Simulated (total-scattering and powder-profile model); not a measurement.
# When intensities mislead: texture in LiMnO₂

LiMnO₂ (space group Pnma, No. 62), with a = 9.889 Å, b = 2.817 Å and c = 5.198 Å (computed by DFT). The lines were simulated for Cu Kα₁ and Kα₂ radiation, once for crystallites that point in all directions alike and once for a sample with a preferred orientation. Lines that stand closer than their width are drawn as one, and each pattern is scaled to its own strongest.

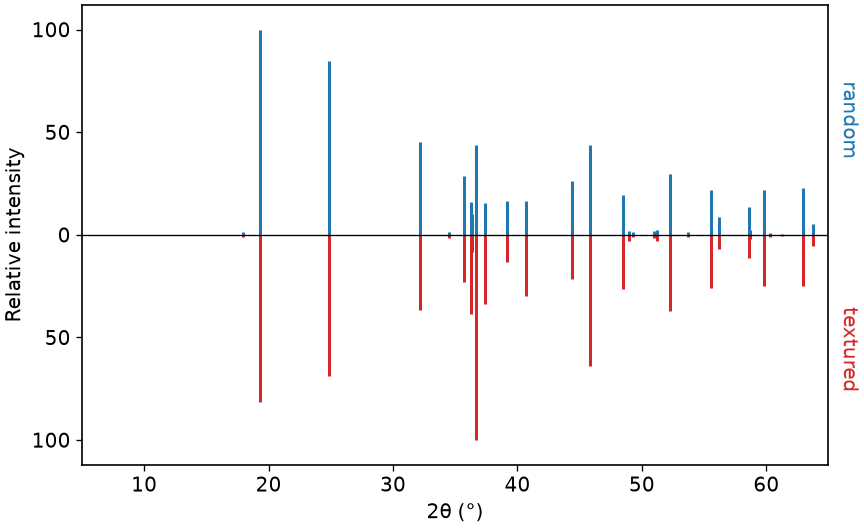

The clearest sign is the peak at 36.7°, (210): 44 % of the strongest in the random powder, 100 % in the textured one. The texture follows the March–Dollase function with parameter 0.7, under 1: crystallites lie mostly with (010) planes parallel to the sample's surface, as plates do, and reflections of planes near to them gain. Positions don't change, so such a pattern still fits the lattice but not the intensities that the structure alone would give. The structure is taken as given: this run doesn't tell whether it is the form that the compound takes at room conditions.
